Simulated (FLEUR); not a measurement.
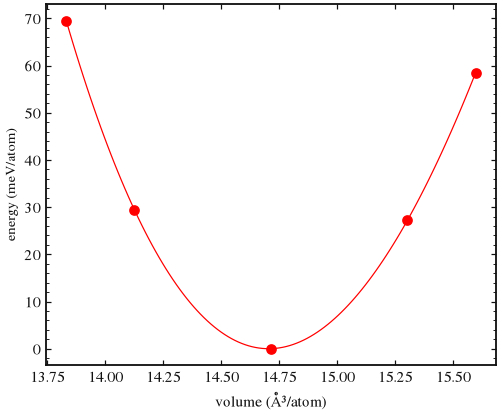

The figure shows the energy against volume for Re, space group P6_3/mmc (No. 194).

Starting cell:
```xyz
2
Lattice="2.7608 0.0000 0.0000 -1.3804 2.3909 0.0000 0.0000 0.0000 4.4582" Properties=species:S:1:pos:R:3 pbc="T T T"
Re    1.3804    0.7970    3.3436
Re    0.0000    1.5939    1.1145
```

Method: all-electron LAPW DFT, no spin polarisation; energies at scaled volumes of the given cell, shape and fractions fixed, counted from the fit's minimum, third-order Birch-Murnaghan fit (FLEUR MaX-R8.1 (later development tree)). Level: r2SCAN.

k mesh 11×11×6; occupations Fermi–Dirac; smearing width 0.05 eV; potentials all electron; program settings basis FLAPW, kmax 4.21 1/bohr.

This calculation gives: equilibrium volume 14.70 Å³/atom and bulk modulus 385 GPa.

Now the level changes from r2SCAN to SCAN. Predict the effect.

The equilibrium volume falls from 14.70 to 14.40 Å³/atom (−2.0 %) and the bulk modulus rises from 385 to 409 GPa (+6.2 %).

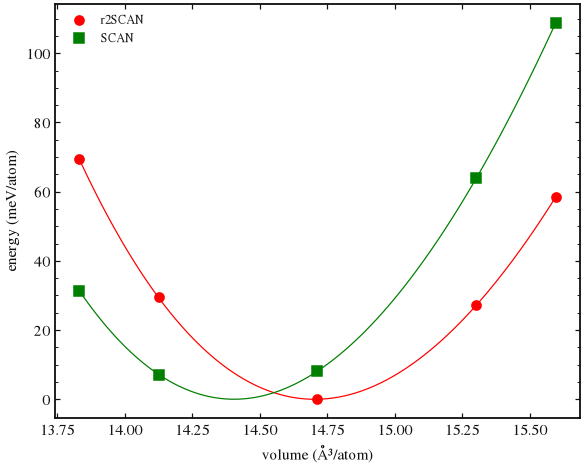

The two results together.

For both, limits of the calculation: shape and atomic fractions are frozen while scaling, which makes layered, chain and framework solids too stiff.

V0 and the bulk modulus come from third-order Birch–Murnaghan fits.
